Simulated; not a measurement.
## V_H (0) in a 64-atom cell of AlH3 (Fd-3m)

Wanted: the geometry of V_H at charge 0 in AlH3 (Fd-3m), and the states that it brings. We take a cell of 64 host atoms with 1 H taken out.

Program: an electronic-structure code. Level of theory: plane-wave PAW DFT, PBEsol; relaxation and single points of a defect supercell. Results are calculated unless marked as measured.

**1. Starting point**

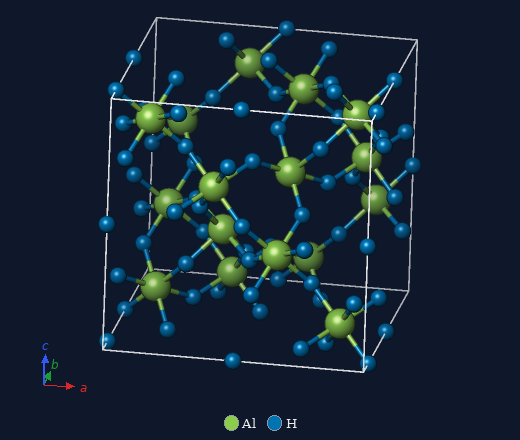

The starting structure, seen slightly off an axis (aluminium green, hydrogen blue). Bonds to atoms that aren't drawn are left out. Some periodic images of atoms are drawn too.

The cell holds 63 atoms: 16 Al and 47 H. Its edges and angles: a = 9.021 Å, b = 9.021 Å, c = 9.021 Å, α = 90.0°, β = 90.0°, γ = 90.0°. It derives from AlH3 (space group Fd-3m). Nearest the centre at fractional (0.500, 0.697, 0.500): Al6 at 1.72 Å, Al16 at 1.72 Å, H63 at 2.36 Å, H47 at 2.36 Å, H41 at 2.36 Å, H57 at 2.36 Å, H20 at 2.51 Å, H33 at 2.51 Å.

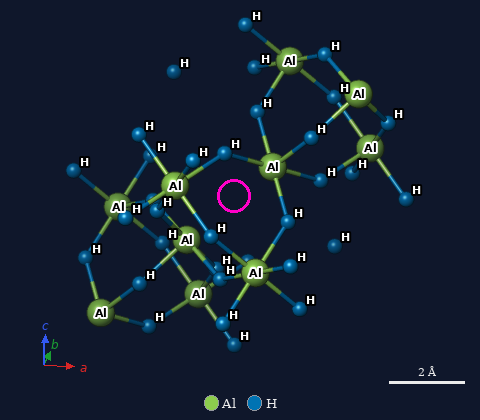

The atoms within 5 Å of the centre. A ring marks the centre wherever it is empty. Bonds to atoms that aren't drawn are left out.

The host's dielectric constants go in as inputs: 3.61 for the electrons alone, 7.73 with the ions, from a response run on this crystal (DFPT, PBEsol) at that run's own cell.

The cell's shortest repeat is 9.0 Å.

Spin is on, and the cell's moment is fixed at 1 μB.

**2. Relaxing the atoms, PBEsol**

Each atom starts 0.05 Å or so off its site in a random direction: a symmetric start keeps its symmetry, and would miss off-centre moves and Jahn–Teller distortions. Forces are taken at one point at (¼, ¼, ¼). The electron count is odd, so at least one spin is unpaired; this run locks the moment at 1 μB.

q0_M1.relax/input.yaml reads:

```yaml
crystal:
  lattice:
    - [9.02102757, 0.0, 0.0]
    - [0.0, 9.02102757, 0.0]
    - [0.0, 0.0, 9.02102757]
  atoms:
    - { symbol: Al, position: [0.125, 0.375, 0.875] }
    - { symbol: Al, position: [0.125, 0.875, 0.375] }
    - { symbol: Al, position: [0.625, 0.375, 0.375] }
    - { symbol: Al, position: [0.625, 0.875, 0.875] }
    - { symbol: Al, position: [0.375, 0.125, 0.875] }
    - { symbol: Al, position: [0.375, 0.625, 0.375] }
    - { symbol: Al, position: [0.875, 0.125, 0.375] }
    - { symbol: Al, position: [0.875, 0.625, 0.875] }
    - { symbol: Al, position: [0.375, 0.375, 0.625] }
    - { symbol: Al, position: [0.375, 0.875, 0.125] }
    - { symbol: Al, position: [0.875, 0.375, 0.125] }
    - { symbol: Al, position: [0.875, 0.875, 0.625] }
    - { symbol: Al, position: [0.125, 0.125, 0.625] }
    - { symbol: Al, position: [0.125, 0.625, 0.125] }
    - { symbol: Al, position: [0.625, 0.125, 0.125] }
    - { symbol: Al, position: [0.625, 0.625, 0.625] }
    - { symbol: H, position: [0.0, 0.0, 0.30329928] }
    - { symbol: H, position: [0.0, 0.5, 0.80329928] }
    - { symbol: H, position: [0.5, 0.0, 0.80329928] }
    - { symbol: H, position: [0.5, 0.5, 0.30329928] }
    - { symbol: H, position: [0.0, 0.0, 0.69670072] }
    - { symbol: H, position: [0.0, 0.5, 0.19670072] }
    - { symbol: H, position: [0.5, 0.0, 0.19670072] }
    - { symbol: H, position: [0.5, 0.5, 0.69670072] }
    - { symbol: H, position: [0.0, 0.30329928, 0.0] }
    - { symbol: H, position: [0.0, 0.80329928, 0.5] }
    - { symbol: H, position: [0.5, 0.30329928, 0.5] }
    - { symbol: H, position: [0.5, 0.80329928, 0.0] }
    - { symbol: H, position: [0.0, 0.19670072, 0.5] }
    - { symbol: H, position: [0.0, 0.69670072, 0.0] }
    - { symbol: H, position: [0.5, 0.19670072, 0.0] }
    - { symbol: H, position: [0.30329928, 0.0, 0.0] }
    - { symbol: H, position: [0.30329928, 0.5, 0.5] }
    - { symbol: H, position: [0.80329928, 0.0, 0.5] }
    - { symbol: H, position: [0.80329928, 0.5, 0.0] }
    - { symbol: H, position: [0.19670072, 0.0, 0.5] }
    - { symbol: H, position: [0.19670072, 0.5, 0.0] }
    - { symbol: H, position: [0.69670072, 0.0, 0.0] }
    - { symbol: H, position: [0.69670072, 0.5, 0.5] }
    - { symbol: H, position: [0.25, 0.25, 0.94670072] }
    - { symbol: H, position: [0.25, 0.75, 0.44670072] }
    - { symbol: H, position: [0.75, 0.25, 0.44670072] }
    - { symbol: H, position: [0.75, 0.75, 0.94670072] }
    - { symbol: H, position: [0.25, 0.25, 0.55329928] }
    - { symbol: H, position: [0.25, 0.75, 0.05329928] }
    - { symbol: H, position: [0.75, 0.25, 0.05329928] }
    - { symbol: H, position: [0.75, 0.75, 0.55329928] }
    - { symbol: H, position: [0.25, 0.44670072, 0.75] }
    - { symbol: H, position: [0.25, 0.94670072, 0.25] }
    - { symbol: H, position: [0.75, 0.44670072, 0.25] }
    - { symbol: H, position: [0.75, 0.94670072, 0.75] }
    - { symbol: H, position: [0.25, 0.05329928, 0.75] }
    - { symbol: H, position: [0.25, 0.55329928, 0.25] }
    - { symbol: H, position: [0.75, 0.05329928, 0.25] }
    - { symbol: H, position: [0.75, 0.55329928, 0.75] }
    - { symbol: H, position: [0.44670072, 0.25, 0.75] }
    - { symbol: H, position: [0.44670072, 0.75, 0.25] }
    - { symbol: H, position: [0.94670072, 0.25, 0.25] }
    - { symbol: H, position: [0.94670072, 0.75, 0.75] }
    - { symbol: H, position: [0.05329928, 0.25, 0.75] }
    - { symbol: H, position: [0.05329928, 0.75, 0.25] }
    - { symbol: H, position: [0.55329928, 0.25, 0.25] }
    - { symbol: H, position: [0.55329928, 0.75, 0.75] }
  host:
    repeats: [1, 1, 1]
    atoms:
      - { symbol: Al, position: [0.125, 0.375, 0.875] }
      - { symbol: Al, position: [0.125, 0.875, 0.375] }
      # ... 62 more atoms of the perfect host
basis:
  ecutwfc: 420
  xc_grid: 2
hamiltonian:
  xc: pbesol
kpoints:
  mp_grid: { grid: [1, 1, 1], shift: [0.25, 0.25, 0.25] }
magnetization:
  spin_polarized: true
  initial_magnetization: 1
  spin_locking: { lock_magnetization: hard }
scf:
  occupations: { method: fixed }
  max_iter: 80
output:
  forces: true
  charged_corrections:
    epsilon: 3.61
    static_epsilon: 7.73
    defect_position: [0.5, 0.696701, 0.5]
relax:
  f_tol: 0.02
  max_steps: 80
  random_displacement: { amplitude: 0.05, seed: 2679 }
checkpoint:
  write: "../q0_M1.relax.run"
  compress: false
  write_wavefunctions: true
  write_every: 100000
```

Run with:

```
$ dft run input.yaml --threads 4 --pin off --max-ram 7536MiB --backend cpu --events-out ev --progress --plain --runs-dir out
```

Numbers of over 12 decimals in the logs are rounded to 6 here.

What it wrote:

```text
[... repeated set-up lines and file paths are left out, and long positions are rounded to six places ...]
Engine: dft, aarch64-unknown-linux-gnu
Pseudopotentials: kind: paw
Pseudopotential: Al, paw, valence charge 3, recommended cutoff 420 eV (normal), Al.paw
Pseudopotential: H, paw, valence charge 1, recommended cutoff 420 eV (normal), H.paw
Functional definition: PBEsol
  exchange = pbesol_x
  correlation = pbesol_c
Crystal: 63 atoms, lattice volume = 734.122 Å³
Basis set: ecut = 420 eV, 14363 PW (Γ), exchange–correlation on 128×128×128 points (8 copies of the dense FFT grid, shifted against one another)
Bands: 111, of which v1, the nominal top of the filled ones, is band 48 counted from 1 (47 counted from 0)
Symmetry: 1 space group operations
k-points: 1
Non-local potential: Al, projectors of the file, l = 0: 2, l = 1: 2, l = 2: 1
Non-local potential: H, projectors of the file, l = 0: 2, l = 1: 1
PAW form: soft (Blöchl's): semilocal exchange-correlation on the pseudo side does not see the compensation charge
PAW frozen core: Al, regenerated for the run's functional, and the local potential with it (the file was generated under x = pbe(κ = 0.804, μ = 0.219515), c = pbe(β = 0.066725))
PAW one-centre angular grid: Al, 110 points (default); XC on 64 Gauss nodes
PAW one-centre angular grid: H, 110 points (default); XC on 64 Gauss nodes
Initial density: superposition of atomic densities (chi_scale 0.1, normalization cell, long waves kept (reshape's long-wave potential 0.02 eV rms))
Starting moments: Σ|m| = 1 μB on 63 of 63 sites
Initial wavefunctions: pseudopotential atomic-orbital guess
Functional: x = pbesol(κ = 0.804, μ = 0.123457), c = pbesol(β = 0.046)
SCF iter   1: F=—  HF=-9137.686750 eV  |F-HF|=—  |Δ(HF+E_count)|=         —  Δρ=3.76e-2 (↑3.65e-2 ↓3.76e-2)  dr2=3.39e1  dr2_m=4.56e-2  M=1.000 μB ∫|m|=1.009 μB  β_m=0.30  ethr=3.10e-3  ⟨swp⟩=4.0  Hψ=752  notcnv=0  defer=118
preconditioner: auto → Resta (q_TF=auto, 1.940 Å⁻¹)  ε∞=2.4  [insulator: Δε(μ)=1.259 eV  Ē_g=11.266 eV  n_scr=80 (ndim 8)  ℏωp=13.4 eV  f_vac=0.009  ε∞_Penn≈2.4]
spin=Collinear: Resta preconditioning applied to the charge; magnetization (m = ρ↑ − ρ↓) channel mixes plain (no charge-response kernel on spin).
SCF iter   2: F=—  HF=-9131.489813 eV  |F-HF|=—  |Δ(HF+E_count)|=    6.20e0  Δρ=2.53e-2 (↑2.45e-2 ↓2.53e-2)  dr2=1.62e1  dr2_m=2.91e-2  M=1.000 μB ∫|m|=1.009 μB  β_m=0.63  ethr=3.10e-3  ⟨swp⟩=3.0  Hψ=339  notcnv=0  defer=119
SCF iter   3: F=—  HF=-9125.741793 eV  |F-HF|=—  |Δ(HF+E_count)|=    5.75e0  Δρ=2.08e-3 (↑2.08e-3 ↓1.97e-3)  dr2=1.50e-1  dr2_m=4.73e-4  M=1.000 μB ∫|m|=1.036 μB  β_m=0.80  ethr=3.10e-3  ⟨swp⟩=2.0  Hψ=219  notcnv=0  defer=113
SCF iter   4: F=—  HF=-9125.863112 eV  |F-HF|=—  |Δ(HF+E_count)|=   1.21e-1  Δρ=4.95e-4 (↑4.95e-4 ↓4.56e-4)  dr2=2.08e-2  dr2_m=7.10e-5  M=1.000 μB ∫|m|=1.042 μB  β_m=0.88  ethr=1.58e-4  ⟨swp⟩=3.0  Hψ=344  notcnv=0  defer=117
SCF iter   5: F=—  HF=-9125.893707 eV  |F-HF|=—  |Δ(HF+E_count)|=   3.06e-2  Δρ=1.20e-4 (↑1.20e-4 ↓1.18e-4)  dr2=1.16e-3  dr2_m=1.59e-6  M=1.000 μB ∫|m|=1.044 μB  β_m=0.89  ethr=2.19e-5  ⟨swp⟩=3.0  Hψ=214  notcnv=0  defer=123
SCF iter   6: F=—  HF=-9125.896704 eV  |F-HF|=—  |Δ(HF+E_count)|=   3.00e-3  Δρ=3.76e-5 (↑3.76e-5 ↓3.70e-5)  dr2=4.92e-5  dr2_m=2.96e-7  M=1.000 μB ∫|m|=1.044 μB  β_m=0.95  ethr=1.22e-6  ⟨swp⟩=2.0  Hψ=321  notcnv=0  defer=123
SCF iter   7: F=—  HF=-9125.896984 eV  |F-HF|=—  |Δ(HF+E_count)|=   2.80e-4  Δρ=6.71e-6 (↑6.55e-6 ↓6.71e-6)  dr2=2.63e-6  dr2_m=8.74e-9  M=1.000 μB ∫|m|=1.044 μB  β_m=0.94  ethr=1.05e-8  ⟨swp⟩=4.5  Hψ=520  notcnv=0
SCF iter   8: F=-9125.896992 eV  HF=-9125.896991 eV  |F-HF|=5.78e-7  |Δ(HF+E_count)|=   7.38e-6  Δρ=1.85e-6 (↑1.85e-6 ↓1.83e-6)  dr2=1.91e-7  dr2_m=4.56e-10  M=1.000 μB ∫|m|=1.044 μB  ethr=2.77e-9  ⟨swp⟩=2.0  Hψ=445  notcnv=0
SCF 1 converged in 8 iterations: F = -9125.896992 eV  dr2 = 1.91e-7
  greatest PAW one-centre occupation: 0.431 electrons in one spin orbital (limit 2), on the Al atom at site 5 (counted from 0), in its partial waves of l = 0
relax step   1: F+E_penalty+E_count = -9125.89699153 eV  Δ(F+E_penalty+E_count) = +0.000e0 eV  max|allowed force component| = 8.591e-1 eV/Å  Δτ_max = 0.0000 Å  (8 SCF iters, dr2 threshold 1.00e-5 eV, accepted)
[... the SCF cycles and remarks between the steps are left out from here to the last step ...]
relax step   2: F+E_penalty+E_count = -9126.41886049 eV  Δ(F+E_penalty+E_count) = -5.219e-1 eV  max|allowed force component| = 2.894e-1 eV/Å  Δτ_max = 0.1185 Å  (5 SCF iters, dr2 threshold 4.61e-5 eV, accepted)
relax step   3: F+E_penalty+E_count = -9126.49294387 eV  Δ(F+E_penalty+E_count) = -7.408e-2 eV  max|allowed force component| = 2.679e-2 eV/Å  Δτ_max = 0.0539 Å  (5 SCF iters, dr2 threshold 5.23e-6 eV, accepted)
SCF iter   1: F=—  HF=-9126.495499 eV  |F-HF|=—  |Δ(HF+E_count)|=         —  Δρ=5.17e-4 (↑4.99e-4 ↓5.17e-4)  dr2=5.32e-3  dr2_m=7.44e-6  M=1.000 μB ∫|m|=1.044 μB  β_m=0.30  ethr=5.15e-5  ⟨swp⟩=4.0  Hψ=489  notcnv=0  defer=121
SCF iter   2: F=—  HF=-9126.494769 eV  |F-HF|=—  |Δ(HF+E_count)|=   7.30e-4  Δρ=3.66e-4 (↑3.52e-4 ↓3.66e-4)  dr2=2.59e-3  dr2_m=4.68e-6  M=1.000 μB ∫|m|=1.044 μB  β_m=0.65  ethr=5.60e-6  ⟨swp⟩=1.0  Hψ=238  notcnv=0  defer=121
SCF iter   3: F=—  HF=-9126.494113 eV  |F-HF|=—  |Δ(HF+E_count)|=   6.56e-4  Δρ=1.44e-5 (↑1.44e-5 ↓1.30e-5)  dr2=5.56e-6  dr2_m=1.79e-7  M=1.000 μB ∫|m|=1.044 μB  β_m=0.71  ethr=2.73e-6  ⟨swp⟩=2.5  Hψ=205  notcnv=0  defer=111
SCF iter   4: F=—  HF=-9126.494296 eV  |F-HF|=—  |Δ(HF+E_count)|=   1.83e-4  Δρ=4.12e-6 (↑4.12e-6 ↓3.47e-6)  dr2=4.16e-7  dr2_m=1.95e-8  M=1.000 μB ∫|m|=1.044 μB  β_m=0.85  ethr=5.85e-9  ⟨swp⟩=2.0  Hψ=198  notcnv=0  defer=111
iter 5 did not close the SCF: its close was put off for a magnetic moment that had not settled (scf_convergence_deferred on its scf_iter line)
SCF iter   5: F=-9126.494296 eV  HF=-9126.494296 eV  |F-HF|=2.41e-8  |Δ(HF+E_count)|=   3.76e-7  Δρ=7.02e-7 (↑7.02e-7 ↓6.43e-7)  dr2=1.69e-8  dr2_m=4.36e-10  M=1.000 μB ∫|m|=1.044 μB  β_m=0.93  ethr=1.05e-10  ⟨swp⟩=4.0  Hψ=512  notcnv=0
SCF iter   6: F=-9126.494296 eV  HF=-9126.494296 eV  |F-HF|=1.16e-9  |Δ(HF+E_count)|=   2.72e-8  Δρ=1.55e-7 (↑1.55e-7 ↓1.54e-7)  dr2=1.71e-9  dr2_m=9.13e-12  M=1.000 μB ∫|m|=1.044 μB  ethr=1.77e-11  ⟨swp⟩=1.0  Hψ=436  notcnv=0
SCF 4 converged in 6 iterations: F = -9126.494296 eV  dr2 = 1.71e-9
relax step   4: F+E_penalty+E_count = -9126.49429641 eV  Δ(F+E_penalty+E_count) = -1.353e-3 eV  max|allowed force component| = 1.009e-2 eV/Å  Δτ_max = 0.0136 Å  (6 SCF iters, accepted)
NSCF: frozen V_eff on 1 k-points
the band table was solved once a step of the walk had ended and its energy, with any forces and stress, was formed, with the checks that follow a solve (1737 applications of the Hamiltonian). They found nothing against the state; [...]
SCF converged after 6 iterations
Stability checked in part: among states of this total moment the steps that led to this state did not find it unstable. No probe was made; neither looks for a lower state of another moment (fixed_total_moment; see scf.lower_state_search)
Magnetization: 1.0000 μB (48.0000 up, 47.0000 down)
Absolute magnetization: 1.0501 μB (∫|ρ↑−ρ↓|, with the PAW one-centre terms)
Spin contamination: 0.0025 ħ² per cell (⟨S²⟩ above its minimum at these occupations)
Per-site moments (μB) at R_I (Å): [(0.00125394, 0.707454), (0.00320878, 0.706892), (0.00338314, 0.708126), [... 60 left out ...]
Free energy (F): -9126.494296 eV
Harris-Foulkes:  -9126.494296 eV  (|F-HF|=1.16e-9)
Internal energy: -9126.494296 eV  (E = F + TS)
E sigma→0 (E₀):  -9126.494296 eV
Fermi energy:    1.032743 (↑ 1.032743, ↓ -0.613763) eV
--- Per-component energies (eV) ---
  E_band       = -379.995739
  E_kinetic    = 1029.150985
  E_local      = -1575.334728  (includes V_loc(G=0)·N_el)
  E_nonlocal   = 225.228751
  E_hartree    = 517.850666
  E_xc         = -1045.653271
  E_vxc        = -1007.548598  (∫ρ·V_xc dr)
  E_paw        = -7298.630406  (= ΣΔE_a)
  E_vpaw       = -87.135359  (= ΣTr[D̂ρ^β])
  E_aug_tail   = -0.058142  (compensation charges beyond the density's cutoff)
  E_ewald      = -979.354376
  E_core_change = 0.306224  (= ΣΔE_core)
  E_smearing   = -0.000000  (= −TS)
  E_closure    = 0.000000  (closes the sum)
  Σ components = -9126.494296   (vs F -9126.494296, Δ=0.00e0)
--- Forces (eV/Å), atoms counted from 1 ---
  atom   1  Al    -0.00357719     0.00338792     0.00210317
  atom   2  Al     0.00009621    -0.00530666    -0.00260920
  [... 3 atoms left out ...]
  atom   6  Al     0.00226620     0.00300907     0.00072030
  [... 9 atoms left out ...]
  atom  16  Al     0.00326364     0.00497729     0.00217283
  [... 3 atoms left out ...]
  atom  20  H      0.00189310    -0.00587480    -0.00478456
  [... 3 atoms left out ...]
  atom  24  H      0.00059994    -0.00434822    -0.00172874
  [... 8 atoms left out ...]
  atom  33  H     -0.00334423    -0.00710711     0.00354018
  [... 5 atoms left out ...]
  atom  39  H      0.00025232    -0.00365516     0.00416110
  [... 1 atom left out ...]
  atom  41  H      0.00154986    -0.00308402     0.00406516
  [... 5 atoms left out ...]
  atom  47  H     -0.00063635    -0.00013076     0.00512902
  [... 9 atoms left out ...]
  atom  57  H      0.00082779    -0.00086381     0.00287214
  [... 5 atoms left out ...]
  atom  63  H     -0.00250418    -0.00458801    -0.00490231
  max |Σ_I F_I| component: 1.35e-5 eV/Å
--- Band table (eV) ---
  k-point 0 ↑: bands = ["-8.9061", "-8.3945", "-8.3889", "-8.2928", [... 103 left out ...] "9.3906", "9.4095", "9.5542", "9.7629"]
  k-point 0 ↓: bands = ["-8.8795", "-8.3844", "-8.3708", "-8.2215", [... 103 left out ...] "9.4680", "9.4754", "9.6379", "9.8177"]
--- Relaxed structure (4 steps of the walk, 4 accepted, 0 SCFs on fresh bases) ---
  F+E_penalty+E_count = -9126.49429641 eV   max|allowed force component| = 1.009e-2 eV/Å
  atoms:
    - { symbol: Al, position: [0.124974, 0.374761, 0.875632] }
    - { symbol: Al, position: [0.127618, 0.873632, 0.378076] }
    [... 3 atoms left out ...]
    - { symbol: Al, position: [0.379411, 0.624221, 0.379589] }
    [... 9 atoms left out ...]
    - { symbol: Al, position: [0.621360, 0.623004, 0.621670] }
    [... 3 atoms left out ...]
    - { symbol: H, position: [0.501612, 0.498086, 0.303284] }
    [... 3 atoms left out ...]
    - { symbol: H, position: [0.498872, 0.496713, 0.698763] }
    [... 8 atoms left out ...]
    - { symbol: H, position: [0.303057, 0.497945, 0.501647] }
    [... 5 atoms left out ...]
    - { symbol: H, position: [0.698497, 0.496802, 0.499113] }
    [... 1 atom left out ...]
    - { symbol: H, position: [0.258656, 0.752962, 0.453076] }
    [... 5 atoms left out ...]
    - { symbol: H, position: [0.742175, 0.752016, 0.546851] }
    [... 9 atoms left out ...]
    - { symbol: H, position: [0.452995, 0.752936, 0.258796] }
    [... 5 atoms left out ...]
    - { symbol: H, position: [0.546849, 0.752045, 0.742602] }
```

Elapsed: 24 s, on 4 threads of Arm Neoverse V1, shared host; peak memory 1.1 GiB; 94 s of CPU time.

Step by step:

```
step  energy less that of the first step (eV)  largest force component (eV/Å)
   1                                   0.0000                          0.8591
   2                                  -0.5219                          0.2894
   3                                  -0.5960                          0.0268
   4                                  -0.5973                          0.0101
```

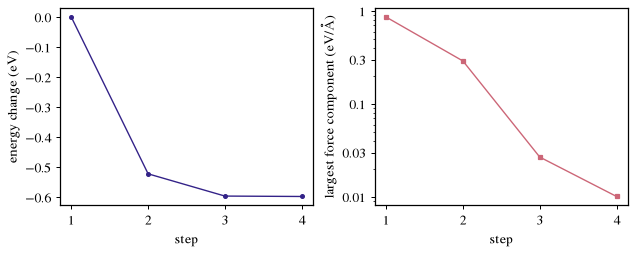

Energy and largest force along the relaxation.

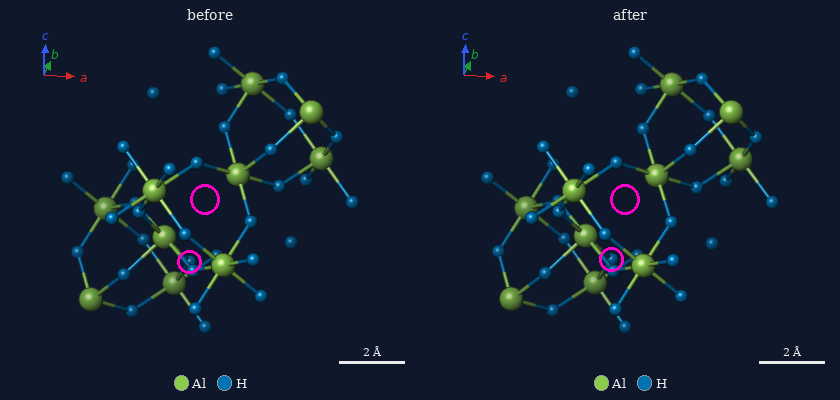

Before and after: the atoms that start within 5 Å of the centre. H57, which moves most, is ringed if it is among them. A ring with no atom in it marks the empty centre. Bonds to atoms that aren't drawn are left out.

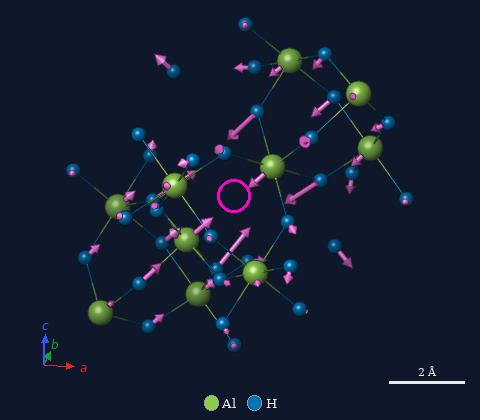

Displacements in the relaxation from the typed sites near the centre, exaggerated, the mean shift taken out; the longest in the cell stands for 0.10 Å. A ring marks the centre wherever it is empty. Bonds to atoms that aren't drawn are left out.

The atoms that moved most (Å, from the sites as typed, ahead of the random displacement, the mean shift of all atoms taken out):

```
atom      dx      dy      dz  length
 H57   0.056   0.036   0.076   0.101
 H41   0.077   0.036   0.055   0.101
 H47  -0.071   0.027  -0.061   0.098
 H63  -0.059   0.028  -0.070   0.095
 Al6   0.039   0.002   0.039   0.055
 H53   0.032   0.031   0.031   0.054
 H51  -0.037  -0.013  -0.035   0.053
Al16  -0.034  -0.009  -0.033   0.048
```

The largest force component ends at 0.0101 eV/Å, within the tolerance of 0.02 eV/Å. The energy fell by 0.60 eV, counted from the randomly displaced start.

The atoms nearest to the centre after the run:

```
atom  distance (Å)
 Al6         1.671
Al16         1.687
 H57         2.274
 H41         2.275
 H47         2.280
 H63         2.284
 H20         2.522
 H33         2.524
 H39         2.541
 H24         2.544
```

(Continued in part 2 of 2.)

[Logs are printed without paths, hosts, clocks, repeated set-up lines and the standing remarks that a program may print on its own settings, such as how far it seeks lower states.]

[Hosts, paths, dates, database ids (printed as entryN), source tags and the programs' standing remarks are cut or masked in the printed files.]

[A defect's name tells the site on which it was built; relaxed atoms can leave that site.]

[For some hosts the program warned that the k-mesh of the response run may be too coarse for force constants and the static dielectric constant; such warnings are not shown here.]
